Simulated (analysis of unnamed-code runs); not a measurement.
# V_F in NaF: formation energy and charge states

An F vacancy (V_F) in NaF (Fm3̄m), in a supercell of 54 atoms. The total energies were computed with PBEsol in GPAW. Formation energies are given with chemical potentials of the pure elements. For F this is the F-rich limit, where the defect costs the most; under Na-rich conditions every energy is 5.39 eV lower. Each straight piece belongs to one charge state, whose charge is the slope; dots mark the transition levels.

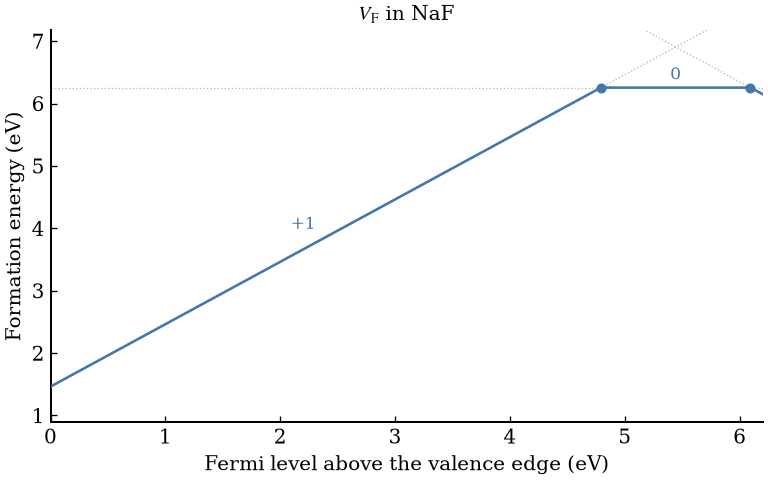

**Which charge state is the lowest with the Fermi level 2.5 eV above the valence edge, and what does the defect cost there?** +1, at 3.96 eV.

**Where is the level ε(0/−1)?** 6.09 eV above the valence edge, which is 0.11 eV below the conduction edge.

**Does it act as a donor or an acceptor when the Fermi level is in the middle of the gap?** As a donor: it is positively charged.

Levels within about 0.2 eV of a band edge can't be told from shallow ones in a cell of 54 atoms. Charge states from +1 to −1 were run. Charged states carry corrections for the periodic images and the potential's zero, of up to 0.44 eV. The gap of 6.20 eV is that of PBEsol, which is as a rule too small; with a hybrid functional levels can move by an eV or more too.

Measured cost of this study's runs, whether or not they are used above, on shared hosts:

| program | run | level | formula | atoms | charge | k-mesh | cutoff | hardware | wall time |
| --- | --- | --- | --- | --- | --- | --- | --- | --- | --- |
| unnamed code | relaxation of atoms | PBEsol | Na27F26 | 53 | -1 | 1×1×1 | 420 eV | 4 threads of Arm Neoverse N1 | 54 s |
| unnamed code | relaxation of atoms | PBEsol, spin-polarised | Na27F26 | 53 | 0 | 1×1×1 | 420 eV | 4 threads of Arm Neoverse N1 | 1.8 min |
| unnamed code | relaxation of atoms | PBEsol | Na27F26 | 53 | +1 | 1×1×1 | 420 eV | 4 threads of Arm Neoverse N1 | 54 s |
